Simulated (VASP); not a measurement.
# BiTeI: electron bands, by element

BiTeI in the trigonal space group P3m1, with a = 4.339 Å and c = 6.854 Å. An r²SCAN calculation by VASP (a plane-wave cutoff of 350 eV and 6 × 6 × 4 k-points). The size of the dots shows how much of each state lies on each element, as shares of the weight projected on atoms.

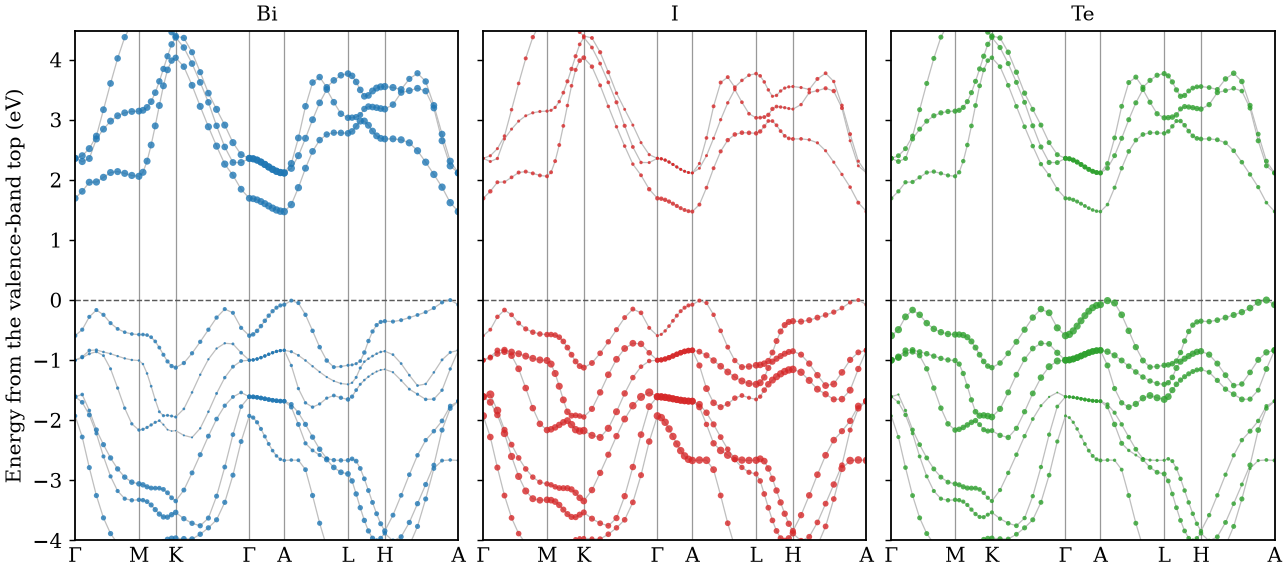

At the valence-band top, between A and H (about 11 % of the way from A), 61 % of the weight lies on Te, 20 % on I and 19 % on Bi. At the conduction-band bottom, at A, 66 % of the weight lies on Bi, 19 % on I and 15 % on Te. Along this path the valence-band top lies between A and H (about 11 % of the way from A) and the conduction-band bottom at A. The gap between them is 1.47 eV and indirect; the smallest vertical gap is 1.55 eV, at A. Another maximum, between A and L (about 11 % of the way from A), lies only 9 meV lower. The run leaves out spin–orbit coupling, which for Bi and I splits and shifts bands noticeably.

Measured cost: 69 s on 4 MPI ranks of AMD EPYC 9R45 (Zen 5), shared host (VASP, SCF and bands, r2SCAN, BiTeI, 3 atoms, k-mesh 6×6×4, cutoff 350 eV).
